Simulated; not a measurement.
## Single-point calculation of C₂H₇InO₃

The run: single-point calculation of C₂H₇InO₃. Method and program: RKS RPBE-d4/STO-3G.

Some settings of this run were made unusual or wrong on purpose. The geometry comes from this level: PBE0-D4/def2-TZVP.

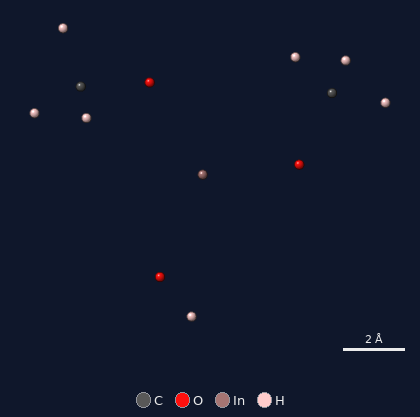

The structure as given in the input (stick view, seen at a tilt). Sticks are drawn by distance; a stretched bond gets none, so the picture shows separate pieces.

The input
```yaml
crystal:
  periodic: [false, false, false]
  atoms:
    - {symbol: C, position_ang: [-2.862221, 1.767353, -3.855415]}
    - {symbol: O, position_ang: [-0.806550, 0.078597, -3.873823]}
    - {symbol: In, position_ang: [0.970455, -0.903870, -0.750201]}
    - {symbol: O, position_ang: [3.845334, -3.272788, -0.928614]}
    - {symbol: O, position_ang: [-0.140215, 0.481614, 2.523985]}
    - {symbol: C, position_ang: [1.061090, -0.165293, 4.808042]}
    - {symbol: H, position_ang: [-4.450060, 1.086431, -2.708624]}
    - {symbol: H, position_ang: [-2.343556, 3.650957, -3.160275]}
    - {symbol: H, position_ang: [-3.534272, 1.976571, -5.801271]}
    - {symbol: H, position_ang: [4.180239, -3.796065, -2.634828]}
    - {symbol: H, position_ang: [0.958249, -2.194845, 5.221346]}
    - {symbol: H, position_ang: [0.100192, 0.839189, 6.340929]}
    - {symbol: H, position_ang: [3.059675, 0.386578, 4.846907]}
basis:
  gaussian: {orbitals: STO-3G, point_charges: [{charge: 1.00, position_ang: [4.841, 0.637, -0.772]}]}
hamiltonian: {xc: {name: RPBE}, dispersion: d4}
scf: {lower_state_search: light}
output: {forces: true}
```

Machine: 4 threads of Intel Xeon, 15 GiB of memory available, shared host.

Run as:
```bash
dft run in.yaml --threads 4 --pin off --events-out ev --progress --plain --max-ram 11315MiB
```

What the program printed
```
Functional definition: RPBE
  name "RPBE"
  cite "Hammer, Hansen & Nørskov, Phys. Rev. B 59, 7413 (1999) doi:10.1103/PhysRevB.59.7413"
  cite "Perdew, Burke & Ernzerhof, Phys. Rev. Lett. 77, 3865 (1996) doi:10.1103/PhysRevLett.77.3865"
  parameter kappa = 0.804
  parameter beta = 0.06672455060314922
  exchange = rpbe_x(kappa = kappa, mu = beta*pi^2/3)
  correlation = pbe_c(beta = beta)
770 factors; integrals over basis functions are off by at most 3.3e-5 eV
mean field evaluation 1: about -162045.5579 eV, gradient 1.6e2 eV
mean field evaluation 2: about -161893.7648 eV, gradient 9.4e1 eV
mean field evaluation 4: about -160914.6752 eV, gradient 2.3e2 eV
mean field evaluation 8: about -162277.8395 eV, gradient 3.8e1 eV
mean field evaluation 16: about -162832.3478 eV, gradient 4.1e1 eV
mean field evaluation 32: about -162854.2646 eV, gradient 9.1e-3 eV
mean field evaluation 64: about -162841.0872 eV, gradient 4.2e1 eV
mean field evaluation 96: about -162853.8106 eV, gradient 1.3e1 eV
mean field evaluation 128: about -162850.8447 eV, gradient 1.5e1 eV
mean field evaluation 160: about -162854.2541 eV, gradient 8.4e-2 eV
mean field evaluation 192: about -162854.2145 eV, gradient 1.2e0 eV
mean field evaluation 224: about -162845.5572 eV, gradient 2.9e1 eV
mean field evaluation 256: about -162853.6407 eV, gradient 1.3e1 eV
mean field evaluation 288: about -162853.3191 eV, gradient 1.5e1 eV
mean field evaluation 320: about -162849.0319 eV, gradient 1.1e1 eV
mean field evaluation 352: about -162853.6036 eV, gradient 7.3e0 eV
mean field evaluation 384: about -162842.4564 eV, gradient 3.8e1 eV
mean field evaluation 416: about -162854.3153 eV, gradient 7.5e-1 eV
mean field evaluation 448: about -162853.1909 eV, gradient 8.2e0 eV
mean field evaluation 480: about -162852.8537 eV, gradient 2.2e1 eV
mean field -162854.32175361 eV, -5984.7859378212 hartree, gradient 2.1e-6 eV, S^2 0.000000; 26 other end points of the search recorded, 0 dependent functions left out
the calculation of the forces begins
reference -162854.32179724 eV, -5984.7859394245 hartree; 46, 46 occupied and 13, 13 virtual orbitals, 770 factors
Total energy: -162854.81156565 eV, -5984.8039380815 hartree
Atom 0 at    -2.862221     1.767353    -3.855415 Å, force    -1.416830     1.091519    -0.267883 eV/Å
Atom 1 at    -0.806550     0.078597    -3.873823 Å, force    -1.353277     1.229979     0.759026 eV/Å
Atom 2 at     0.970455    -0.903870    -0.750201 Å, force    -0.335845    -0.059320    -0.048430 eV/Å
Atom 3 at     3.845334    -3.272788    -0.928614 Å, force     0.387539    -0.847160    -4.704677 eV/Å
Atom 4 at    -0.140215     0.481614     2.523985 Å, force     1.303120    -0.868467     1.197762 eV/Å
Atom 5 at     1.061090    -0.165293     4.808042 Å, force     0.563685    -0.276005     1.666961 eV/Å
Atom 6 at    -4.450060     1.086431    -2.708624 Å, force     2.900214     1.210031    -2.060205 eV/Å
Atom 7 at    -2.343556     3.650957    -3.160275 Å, force    -0.900346    -3.414377    -1.241716 eV/Å
Atom 8 at    -3.534272     1.976571    -5.801271 Å, force     1.248793    -0.389367     3.578575 eV/Å
Atom 9 at     4.180239    -3.796065    -2.634828 Å, force    -1.002076     1.538229     4.794518 eV/Å
Atom 10 at     0.958249    -2.194845     5.221346 Å, force     0.195442     3.660975    -0.771491 eV/Å
Atom 11 at     0.100192     0.839189     6.340929 Å, force     1.781150    -1.844246    -2.818011 eV/Å
Atom 12 at     3.059675     0.386578     4.846907 Å, force    -3.568846    -0.986758    -0.104668 eV/Å
Dipole moment:    -0.382969    -0.093077    -0.337146 e Å
```

What the run reported

- outcome: converged
- total energy: −162854.8116 eV
- mean-field energy: −162854.3218 eV
- dispersion energy: −0.4898 eV
- SCF solution under orbital rotations: stable
- largest force (length of the vector): 5.134 eV/Å
- dipole moment: 2.49 D
- wall time: 10 s (CPU time 34 s)
- peak memory: 0.57 GiB

What went wrong

This input holds a deliberate fault: the coordinates are scaled as if typed in the wrong unit. The program still converged, but the numbers can't be taken as results for the intended system.
